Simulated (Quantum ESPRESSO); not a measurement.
# Structure of YFe₂

YFe₂, cubic, space group Fd3̄m (No. 227); a = 7.142 Å. The picture shows the structure after relaxing cell and atoms with vdW-DF in Quantum ESPRESSO.

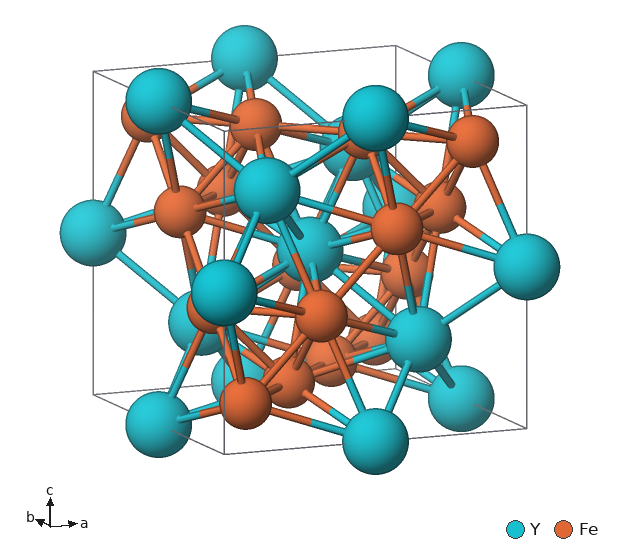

The frame is the conventional cell.

Around each Y lie four Y, at the corners of a regular tetrahedron, 3.09 Å away. Around each Fe lie six Y and six Fe, at the corners of a distorted icosahedron, six at 2.53 Å and six at 2.96 Å.

With 8 formula units in a cell of 364.3 Å³ the density is 7.31 g/cm³.

Run time: 11 min on 4 MPI ranks of Arm Neoverse V1, shared host (Quantum ESPRESSO's pw.x, cell relaxation, vdW-DF-cx, spin-polarised, YFe2, 6 atoms, k-mesh 6×6×6, cutoff 1224.5 eV).

[This study's Quantum ESPRESSO runs used version 7.5.]
